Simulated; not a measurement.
# Spin waves in NiPt

NiPt in the tetragonal space group P4/mmm; a = 2.710 Å and c = 3.578 Å. Magnons computed with PBEsol, from exchange couplings between the atomic moments.

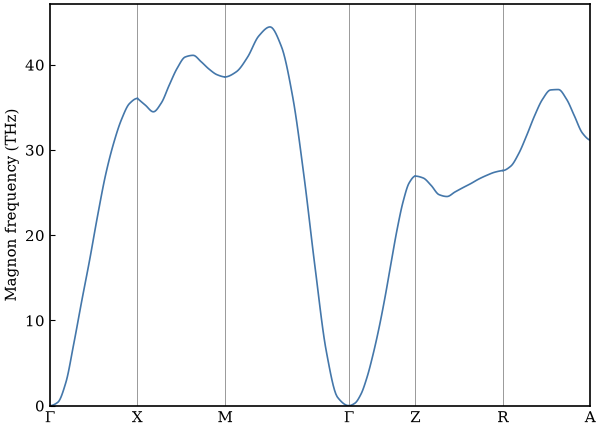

The order computed is ferromagnetic, with moments of 0.64 μB on Ni and 0.28 μB on Pt. It is the lowest of the few orders that were tried for this material, which needn't be the order found in nature. The energies reach up to 44.44 THz, between M and Γ, about 36 % of the way from M. From Γ towards X the energy starts as the square of the wavevector, as it should in a ferromagnet. The calculation is adiabatic: no gap from magnetic anisotropy, and no damping, which in a metal can wash out the upper branches.

The structure is taken as given: this run doesn't tell whether it is the form that the compound takes at room conditions.

Run time: 5.2 min on 4 threads of Arm Neoverse V2, shared host (SCF, exchange couplings and bands, from a saved state, PBEsol, spin-polarised, NiPt, 2 atoms, k-mesh 14×14×12, cutoff 420 eV). The earlier runs whose files it reads are not counted.
